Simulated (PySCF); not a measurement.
# CH₅AlO₂: a look at the electrons, part 3 of 3

For CH₅AlO₂, the scripts below analyse its density (charges, bond critical points, surface potential), see where an electron leaves and enters and measure its response to a uniform field.

PySCF 2.14.0; Gaussian basis, gas phase. The steps go on from the part before.

### 6 Response to an electric field (wB97X/def2-tzvp)

input.py

```python
import numpy as np
from pyscf import gto, scf, dft
from pyscf.scf import atom_ks, atom_hf
from scipy.linalg import block_diag

def solve(mol, dm0=None, hcore=None):
    mf = (dft.UKS if mol.spin else dft.RKS)(mol, xc='wb97x')
    mf.grids.level = 3
    mf = mf.density_fit(auxbasis='def2-universal-jkfit')
    mf.conv_tol, mf.max_cycle = 1e-8, 80
    if hcore is not None:
        mf.get_hcore = lambda *args: hcore
    mf.kernel(dm0)
    if not mf.converged:
        mf = mf.newton().run(mf.mo_coeff, mf.mo_occ, max_cycle=30)
    assert mf.converged, 'SCF not converged'
    return mf

mol = gto.M(atom='''
C      1.88393     0.10250    -0.00003
Al    -0.10650    -0.00057    -0.00059
O     -0.78564    -1.50097     0.00026
O     -0.97198     1.40065     0.00025
H      2.23109     1.13239    -0.02186
H      2.30061    -0.41726    -0.86052
H      2.29693    -0.37740     0.88511
H     -1.21275    -2.34361     0.00052
H     -1.47387     2.20090     0.00055
''', basis='def2-tzvp', charge=0, spin=0, verbose=4)
field = np.array([0.004, 0.0, 0.0])  # atomic units
mol.set_common_orig(mol.atom_charges() @ mol.atom_coords() / mol.atom_charges().sum())
mf = solve(mol)
out = dict(dm0=mf.make_rdm1(), d0=mf.dip_moment(unit='AU'), e0=mf.e_tot)
for name, sign in (('p', 1), ('m', -1)):
    h = mf.get_hcore() + sign * np.einsum('x,xij->ij', field, mol.intor('int1e_r'))
    mi = solve(mol, mf.make_rdm1(), h)
    out.update({'dm' + name: mi.make_rdm1(), 'd' + name: mi.dip_moment(unit='AU'), 'e' + name: mi.e_tot})
# spherically averaged free atoms, for the promolecule
atm = atom_ks.get_atm_nrks(mol, xc='wb97x')
pro = block_diag(*[(atm[a[0]][2] * atm[a[0]][3]) @ atm[a[0]][2].T for a in mol._atom])
np.savez('result.npz', pro=pro, **out)
```

Launch:

```
$ OMP_NUM_THREADS=1 python input.py
```

Log:

```text
[ENV] PYSCF_TMPDIR <dir>
[ENV] PYSCF_MAX_MEMORY 2200
[INPUT] verbose = 4
[INPUT] num. atoms = 9
[INPUT] num. electrons = 40
[INPUT] charge = 0
[INPUT] spin (= nelec alpha-beta = 2S) = 0
[INPUT] symmetry False subgroup None
[INPUT] Mole.unit = angstrom
[INPUT] Symbol           X                Y                Z      unit          X                Y                Z       unit  Magmom
[INPUT]  1 C      1.883930000000   0.102500000000  -0.000030000000 AA    3.560111737852   0.193696927768  -0.000056691784 Bohr   0.0
[INPUT]  2 Al    -0.106500000000  -0.000570000000  -0.000590000000 AA   -0.201255832266  -0.001077143891  -0.001114938413 Bohr   0.0
[INPUT]  3 O     -0.785640000000  -1.500970000000   0.000260000000 AA   -1.484644432503  -2.836422221188   0.000491328792 Bohr   0.0
[INPUT]  4 O     -0.971980000000   1.400650000000   0.000250000000 AA   -1.836775998555   2.646844896372   0.000472431531 Bohr   0.0
[INPUT]  5 H      2.231090000000   1.132390000000  -0.021860000000 AA    4.216149059256   2.139906966196  -0.041309413083 Bohr   0.0
[INPUT]  6 H      2.300610000000  -0.417260000000  -0.860520000000 AA    4.347522819436  -0.788507122736  -1.626147124711 Bohr   0.0
[INPUT]  7 H      2.296930000000  -0.377400000000   0.885110000000 AA    4.340568627297  -0.713182639411   1.672615490114 Bohr   0.0
[INPUT]  8 H     -1.212750000000  -2.343610000000   0.000520000000 AA   -2.291765357566  -4.428781042792   0.000982657585 Bohr   0.0
[INPUT]  9 H     -1.473870000000   2.200900000000   0.000550000000 AA   -2.785210643213   4.159098227555   0.001039349369 Bohr   0.0

nuclear repulsion = 159.121551739899
number of shells = 66
number of NR pGTOs = 241
number of NR cGTOs = 160
basis = def2-tzvp
ecp = {}

******** <class 'pyscf.df.df_jk.DFRKS'> ********
method = DFRKS
initial guess = minao
damping factor = 0
level_shift factor = 0
DIIS = <class 'pyscf.scf.diis.CDIIS'>
diis_start_cycle = 1
diis_space = 8
diis_damp = 0
SCF conv_tol = 1e-08
SCF conv_tol_grad = None
SCF max_cycles = 80
direct_scf = False
XC library pyscf.dft.libxc version 7.0.0
    S. Lehtola, C. Steigemann, M. J.T. Oliveira, and M. A.L. Marques.,  SoftwareX 7, 1–5 (2018)
XC functionals = wb97x
    J.-D. Chai and M. Head-Gordon.,  J. Chem. Phys. 128, 084106 (2008)
radial grids:
    Treutler-Ahlrichs [JCP 102, 346 (1995); DOI:10.1063/1.469408] (M4) radial grids

becke partition: Becke, JCP 88, 2547 (1988); DOI:10.1063/1.454033
pruning grids: <function nwchem_prune at 0xfc0e9389b100>
grids dens level: 3
symmetrized grids: False
atomic radii adjust function: <function treutler_atomic_radii_adjust at 0xfc0e9389b060>
small_rho_cutoff = 0
Set gradient conv threshold to 0.0001
Initial guess from minao.
tot grids = 110504
******** <class 'pyscf.df.df.DF'> ********
auxbasis = def2-universal-jkfit
******** <class 'pyscf.df.df.DF'> ********
auxbasis = auxmol.basis = def2-universal-jkfit
init E= -434.189724964315
  HOMO = -0.373555770533322  LUMO = -0.0539285088727866  gap/eV = 8.69750
cycle= 1 E= -433.953302744787  delta_E= 0.236  |g|= 1.04  |ddm|= 2.16
  HOMO = -0.229005455945253  LUMO = 0.100992502778884  gap/eV = 8.97970
cycle= 2 E= -433.921804608865  delta_E= 0.0315  |g|= 1.18  |ddm|= 1.04
  HOMO = -0.377879006301928  LUMO = 0.076256071797936  gap/eV = 12.35764
cycle= 3 E= -434.147132306212  delta_E= -0.225  |g|= 0.0482  |ddm|= 0.543
  HOMO = -0.386703774641365  LUMO = 0.0753596078335703  gap/eV = 12.57339
cycle= 4 E= -434.147908947214  delta_E= -0.000777  |g|= 0.023  |ddm|= 0.0603
  HOMO = -0.381232618467507  LUMO = 0.0769258102372321  gap/eV = 12.46713
cycle= 5 E= -434.148057758472  delta_E= -0.000149  |g|= 0.00564  |ddm|= 0.0253
  HOMO = -0.382358971061528  LUMO = 0.0767115868724062  gap/eV = 12.49195
cycle= 6 E= -434.14807129708  delta_E= -1.35e-05  |g|= 0.00137  |ddm|= 0.00917
  HOMO = -0.382327543003135  LUMO = 0.0766378362599067  gap/eV = 12.48908
cycle= 7 E= -434.148072269717  delta_E= -9.73e-07  |g|= 0.000344  |ddm|= 0.00292
  HOMO = -0.382291107084493  LUMO = 0.0766609730633509  gap/eV = 12.48872
cycle= 8 E= -434.148072367819  delta_E= -9.81e-08  |g|= 0.000103  |ddm|= 0.00124
  HOMO = -0.382300315983422  LUMO = 0.0766530249339341  gap/eV = 12.48876
cycle= 9 E= -434.148072371756  delta_E= -3.94e-09  |g|= 4.19e-05  |ddm|= 0.000185
  HOMO = -0.382299350573518  LUMO = 0.076651898428976  gap/eV = 12.48870
Extra cycle  E= -434.148072372049  delta_E= -2.94e-10  |g|= 4.23e-05  |ddm|= 6.17e-05
converged SCF energy = -434.148072372049
Dipole moment(X, Y, Z, A.U.): -0.40248, -0.00914, -0.00059

******** <class 'pyscf.df.df_jk.DFRKS'> ********
method = DFRKS
initial guess = minao
damping factor = 0
level_shift factor = 0
DIIS = <class 'pyscf.scf.diis.CDIIS'>
diis_start_cycle = 1
diis_space = 8
diis_damp = 0
SCF conv_tol = 1e-08
SCF conv_tol_grad = None
SCF max_cycles = 80
direct_scf = False
XC library pyscf.dft.libxc version 7.0.0
    S. Lehtola, C. Steigemann, M. J.T. Oliveira, and M. A.L. Marques.,  SoftwareX 7, 1–5 (2018)
XC functionals = wb97x
    J.-D. Chai and M. Head-Gordon.,  J. Chem. Phys. 128, 084106 (2008)
radial grids:
    Treutler-Ahlrichs [JCP 102, 346 (1995); DOI:10.1063/1.469408] (M4) radial grids

becke partition: Becke, JCP 88, 2547 (1988); DOI:10.1063/1.454033
pruning grids: <function nwchem_prune at 0xfc0e9389b100>
grids dens level: 3
symmetrized grids: False
atomic radii adjust function: <function treutler_atomic_radii_adjust at 0xfc0e9389b060>
small_rho_cutoff = 0
Overwritten attributes  get_hcore  of <class 'pyscf.df.df_jk.DFRKS'>
Set gradient conv threshold to 0.0001
tot grids = 110504
******** <class 'pyscf.df.df.DF'> ********
auxbasis = def2-universal-jkfit
******** <class 'pyscf.df.df.DF'> ********
auxbasis = auxmol.basis = def2-universal-jkfit
init E= -434.146462442722
  HOMO = -0.373698489278561  LUMO = 0.0744720712011874  gap/eV = 12.19534
cycle= 1 E= -434.146797841755  delta_E= -0.000335  |g|= 0.00679  |ddm|= 0.0498
  HOMO = -0.374995492452392  LUMO = 0.0755306644182695  gap/eV = 12.25944
cycle= 2 E= -434.146822647323  delta_E= -2.48e-05  |g|= 0.0033  |ddm|= 0.0135
  HOMO = -0.374881450239425  LUMO = 0.0754891033391746  gap/eV = 12.25521
cycle= 3 E= -434.146825936118  delta_E= -3.29e-06  |g|= 0.00174  |ddm|= 0.00429
  HOMO = -0.375000795497254  LUMO = 0.0755590593869843  gap/eV = 12.26036
cycle= 4 E= -434.146827037369  delta_E= -1.1e-06  |g|= 0.000645  |ddm|= 0.00281
  HOMO = -0.375052192396621  LUMO = 0.0755763234288099  gap/eV = 12.26223
cycle= 5 E= -434.146827217779  delta_E= -1.8e-07  |g|= 0.000144  |ddm|= 0.00151
  HOMO = -0.375021393922057  LUMO = 0.0755811665084999  gap/eV = 12.26152
cycle= 6 E= -434.146827225606  delta_E= -7.83e-09  |g|= 4.68e-05  |ddm|= 0.000241
  HOMO = -0.375033067872956  LUMO = 0.0755774377061391  gap/eV = 12.26174
Extra cycle  E= -434.146827226564  delta_E= -9.58e-10  |g|= 2.81e-05  |ddm|= 0.000112
converged SCF energy = -434.146827226564
Dipole moment(X, Y, Z, A.U.): -0.21995, -0.00955, -0.00052

******** <class 'pyscf.df.df_jk.DFRKS'> ********
method = DFRKS
initial guess = minao
damping factor = 0
level_shift factor = 0
DIIS = <class 'pyscf.scf.diis.CDIIS'>
diis_start_cycle = 1
diis_space = 8
diis_damp = 0
SCF conv_tol = 1e-08
SCF conv_tol_grad = None
SCF max_cycles = 80
direct_scf = False
XC library pyscf.dft.libxc version 7.0.0
    S. Lehtola, C. Steigemann, M. J.T. Oliveira, and M. A.L. Marques.,  SoftwareX 7, 1–5 (2018)
...
converged SCF energy = -434.15004650158
Dipole moment(X, Y, Z, A.U.): -0.58446, -0.00872, -0.00065
Spherically averaged atomic KS for {'C', 'Al', 'H', 'O'}

******** <class 'pyscf.scf.atom_ks.AtomSphAverageRKS'> ********
method = AtomSphAverageRKS
initial guess = vsap
damping factor = 0
level_shift factor = 0
diis_start_cycle = 1
diis_space = 12
SCF conv_tol = 1e-09
SCF conv_tol_grad = None
SCF max_cycles = 50
direct_scf = True
direct_scf_tol = 1e-13
XC library pyscf.dft.libxc version 7.0.0
    S. Lehtola, C. Steigemann, M. J.T. Oliveira, and M. A.L. Marques.,  SoftwareX 7, 1–5 (2018)
XC functionals = wb97x
    J.-D. Chai and M. Head-Gordon.,  J. Chem. Phys. 128, 084106 (2008)
radial grids:
    Treutler-Ahlrichs [JCP 102, 346 (1995); DOI:10.1063/1.469408] (M4) radial grids

becke partition: Becke, JCP 88, 2547 (1988); DOI:10.1063/1.454033
pruning grids: <function nwchem_prune at 0xfc0e9389b100>
grids dens level: 3
symmetrized grids: False
atomic radii adjust function: <function treutler_atomic_radii_adjust at 0xfc0e9389b060>
User specified grid scheme (100, 434)
small_rho_cutoff = 0
Set gradient conv threshold to 3.16228e-05
tot grids = 24752
init E= 121.559763893341
cycle= 1 E= 121.529641304829  delta_E= -0.0301  |g|=    0  |ddm|= 0.45
cycle= 2 E= 121.523987605425  delta_E= -0.00565  |g|=    0  |ddm|= 0.19
cycle= 3 E= 121.522761977597  delta_E= -0.00123  |g|=    0  |ddm|= 0.0821
cycle= 4 E= 121.522492920901  delta_E= -0.000269  |g|=    0  |ddm|= 0.0393
cycle= 5 E= 121.52243372342  delta_E= -5.92e-05  |g|=    0  |ddm|= 0.0182
cycle= 6 E= 121.522420680104  delta_E= -1.3e-05  |g|=    0  |ddm|= 0.00858
cycle= 7 E= 121.522417806016  delta_E= -2.87e-06  |g|=    0  |ddm|= 0.00402
cycle= 8 E= 121.5224171726  delta_E= -6.33e-07  |g|=    0  |ddm|= 0.00189
cycle= 9 E= 121.522417033006  delta_E= -1.4e-07  |g|=    0  |ddm|= 0.000886
cycle= 10 E= 121.522417002241  delta_E= -3.08e-08  |g|=    0  |ddm|= 0.000416
cycle= 11 E= 121.52241699546  delta_E= -6.78e-09  |g|=    0  |ddm|= 0.000195
cycle= 12 E= 121.522416993966  delta_E= -1.49e-09  |g|=    0  |ddm|= 9.17e-05
cycle= 13 E= 121.522416993555  delta_E= -4.11e-10  |g|=    0  |ddm|= 2.44e-05
Extra cycle  E= 121.522416993546  delta_E= -8.97e-12  |g|=    0  |ddm|= 7.13e-06
Atomic HF for atom  C  converged. SCF energy = 121.522416993546

******** <class 'pyscf.scf.atom_ks.AtomSphAverageRKS'> ********
method = AtomSphAverageRKS
initial guess = vsap
damping factor = 0
level_shift factor = 0
diis_start_cycle = 1
diis_space = 12
SCF conv_tol = 1e-09
SCF conv_tol_grad = None
SCF max_cycles = 50
direct_scf = True
direct_scf_tol = 1e-13
XC library pyscf.dft.libxc version 7.0.0
    S. Lehtola, C. Steigemann, M. J.T. Oliveira, and M. A.L. Marques.,  SoftwareX 7, 1–5 (2018)
XC functionals = wb97x
    J.-D. Chai and M. Head-Gordon.,  J. Chem. Phys. 128, 084106 (2008)
radial grids:
    Treutler-Ahlrichs [JCP 102, 346 (1995); DOI:10.1063/1.469408] (M4) radial grids

becke partition: Becke, JCP 88, 2547 (1988); DOI:10.1063/1.454033
pruning grids: <function nwchem_prune at 0xfc0e9389b100>
grids dens level: 3
symmetrized grids: False
atomic radii adjust function: <function treutler_atomic_radii_adjust at 0xfc0e9389b060>
User specified grid scheme (100, 434)
small_rho_cutoff = 0
Set gradient conv threshold to 3.16228e-05
tot grids = 24008
init E= -83.1342842303841
cycle= 1 E= -83.1404442715881  delta_E= -0.00616  |g|=    0  |ddm|= 0.14
cycle= 2 E= -83.1407296248999  delta_E= -0.000285  |g|=    0  |ddm|= 0.0254
cycle= 3 E= -83.140788186032  delta_E= -5.86e-05  |g|=    0  |ddm|= 0.0163
cycle= 4 E= -83.1408017081528  delta_E= -1.35e-05  |g|=    0  |ddm|= 0.00627
cycle= 5 E= -83.1408048684529  delta_E= -3.16e-06  |g|=    0  |ddm|= 0.00363
cycle= 6 E= -83.1408056084381  delta_E= -7.4e-07  |g|=    0  |ddm|= 0.0016
cycle= 7 E= -83.1408057818332  delta_E= -1.73e-07  |g|=    0  |ddm|= 0.000821
cycle= 8 E= -83.1408058224691  delta_E= -4.06e-08  |g|=    0  |ddm|= 0.000385
cycle= 9 E= -83.1408058319934  delta_E= -9.52e-09  |g|=    0  |ddm|= 0.00019
cycle= 10 E= -83.1408058342252  delta_E= -2.23e-09  |g|=    0  |ddm|= 9.09e-05
cycle= 11 E= -83.1408058348936  delta_E= -6.68e-10  |g|=    0  |ddm|= 2.55e-05
Extra cycle  E= -83.1408058349055  delta_E= -1.19e-11  |g|=    0  |ddm|= 6.54e-06
Atomic HF for atom  Al  converged. SCF energy = -83.1408058349055

******** <class 'pyscf.scf.atom_ks.AtomSphAverageRKS'> ********
method = AtomSphAverageRKS
initial guess = vsap
damping factor = 0
level_shift factor = 0
diis_start_cycle = 1
diis_space = 12
SCF conv_tol = 1e-09
SCF conv_tol_grad = None
SCF max_cycles = 50
direct_scf = True
direct_scf_tol = 1e-13
XC library pyscf.dft.libxc version 7.0.0
    S. Lehtola, C. Steigemann, M. J.T. Oliveira, and M. A.L. Marques.,  SoftwareX 7, 1–5 (2018)
XC functionals = wb97x
    J.-D. Chai and M. Head-Gordon.,  J. Chem. Phys. 128, 084106 (2008)
radial grids:
    Treutler-Ahlrichs [JCP 102, 346 (1995); DOI:10.1063/1.469408] (M4) radial grids

becke partition: Becke, JCP 88, 2547 (1988); DOI:10.1063/1.454033
pruning grids: <function nwchem_prune at 0xfc0e9389b100>
grids dens level: 3
symmetrized grids: False
atomic radii adjust function: <function treutler_atomic_radii_adjust at 0xfc0e9389b060>
User specified grid scheme (100, 434)
small_rho_cutoff = 0
Set gradient conv threshold to 3.16228e-05
tot grids = 24752
init E= 84.3522581318496
cycle= 1 E= 84.348731666147  delta_E= -0.00353  |g|=    0  |ddm|= 0.0729
cycle= 2 E= 84.3486343750631  delta_E= -9.73e-05  |g|=    0  |ddm|= 0.0217
cycle= 3 E= 84.3485642319116  delta_E= -7.01e-05  |g|=    0  |ddm|= 0.0123
cycle= 4 E= 84.3485606204504  delta_E= -3.61e-06  |g|=    0  |ddm|= 0.00475
cycle= 5 E= 84.3485572953453  delta_E= -3.33e-06  |g|=    0  |ddm|= 0.00241
cycle= 6 E= 84.3485572124843  delta_E= -8.29e-08  |g|=    0  |ddm|= 0.000725
cycle= 7 E= 84.3485571352955  delta_E= -7.72e-08  |g|=    0  |ddm|= 0.000364
cycle= 8 E= 84.3485571334525  delta_E= -1.84e-09  |g|=    0  |ddm|= 0.000108
cycle= 9 E= 84.3485571316832  delta_E= -1.77e-09  |g|=    0  |ddm|= 3.88e-05
cycle= 10 E= 84.3485571316546  delta_E= -2.85e-11  |g|=    0  |ddm|= 3.86e-06
Extra cycle  E= 84.3485571316524  delta_E= -2.2e-12  |g|=    0  |ddm|= 3.75e-06
Atomic HF for atom  O  converged. SCF energy = 84.3485571316524

******** <class 'pyscf.scf.atom_ks.AtomSphAverageRKS'> ********
method = AtomSphAverageRKS
initial guess = vsap
damping factor = 0
level_shift factor = 0
diis_start_cycle = 1
diis_space = 12
SCF conv_tol = 1e-09
SCF conv_tol_grad = None
SCF max_cycles = 50
direct_scf = True
direct_scf_tol = 1e-13
XC library pyscf.dft.libxc version 7.0.0
    S. Lehtola, C. Steigemann, M. J.T. Oliveira, and M. A.L. Marques.,  SoftwareX 7, 1–5 (2018)
XC functionals = wb97x
    J.-D. Chai and M. Head-Gordon.,  J. Chem. Phys. 128, 084106 (2008)
radial grids:
    Treutler-Ahlrichs [JCP 102, 346 (1995); DOI:10.1063/1.469408] (M4) radial grids

becke partition: Becke, JCP 88, 2547 (1988); DOI:10.1063/1.454033
pruning grids: <function nwchem_prune at 0xfc0e9389b100>
grids dens level: 3
symmetrized grids: False
atomic radii adjust function: <function treutler_atomic_radii_adjust at 0xfc0e9389b060>
User specified grid scheme (100, 434)
small_rho_cutoff = 0
Set gradient conv threshold to 3.16228e-05
tot grids = 26240
init E= 158.737684416251
cycle= 1 E= 158.729718608589  delta_E= -0.00797  |g|=    0  |ddm|= 0.202
cycle= 2 E= 158.729678755693  delta_E= -3.99e-05  |g|=    0  |ddm|= 0.0169
cycle= 3 E= 158.729677785946  delta_E= -9.7e-07  |g|=    0  |ddm|= 0.0026
cycle= 4 E= 158.729677761583  delta_E= -2.44e-08  |g|=    0  |ddm|= 0.000412
cycle= 5 E= 158.729677760968  delta_E= -6.15e-10  |g|=    0  |ddm|= 6.54e-05
Extra cycle  E= 158.729677760952  delta_E= -1.55e-11  |g|=    0  |ddm|= 1.04e-05
Atomic HF for atom  H  converged. SCF energy = 158.729677760952
```

It took 42 s on 1 thread of Arm Neoverse V2, shared host; peak memory 0.76 GiB.

### 7 What the saved matrices give

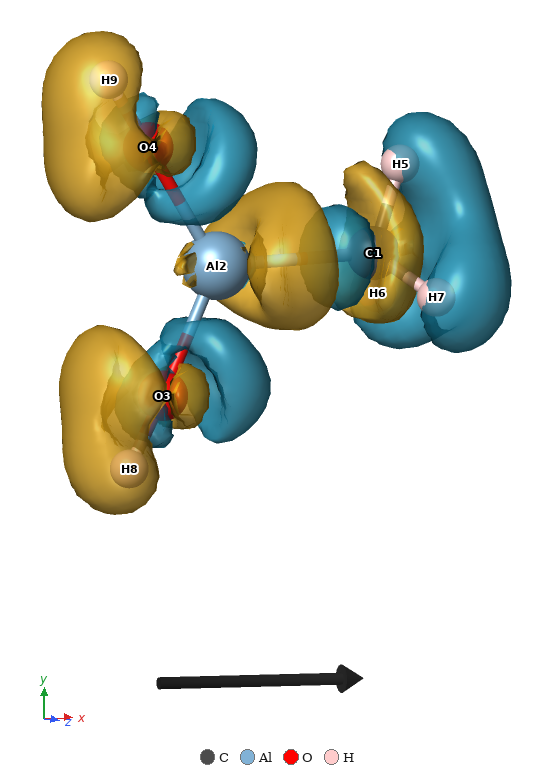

Change of the electron density in a uniform field of 0.21 V/Å along +x (arrow), surfaces at ±0.0015 e/Å³ (yellow: gain, teal: loss).

*How large is the response?*

The induced dipole is 0.46 D (along the field); α along this axis, from the fields in both directions, is 46 bohr³ (6.8 Å³).

*Which atoms gain and lose the most charge?*

Electrons gather most on Al2 (Hirshfeld charge changes by −0.007 e) and leave H5, H6 and H7 alike most (+0.005 e); 0.045 electrons are displaced in all.

### 8 Outcome

The summary covers parts 1 to 3.

```
                                        quantity            value
                 dipole moment (wB97X/def2-tzvp)           1.02 D
                    HOMO, LUMO (wB97X/def2-tzvp)  -10.40, 2.09 eV
    vertical ionisation energy (wB97X/def2-tzvp)         10.41 eV
polarisability along the field (wB97X/def2-tzvp)       45.6 bohr³
```

At wB97X/def2-tzvp: The highest Hirshfeld charge is on Al2 (+0.66 e), the lowest on O3 (−0.41 e). The ionisation energy from two SCF runs, 10.41 eV, lies 0.0 eV above −ε(HOMO) = 10.40 eV of the same level, wB97X/def2-tzvp. All values hold at the given geometry, in the gas phase.
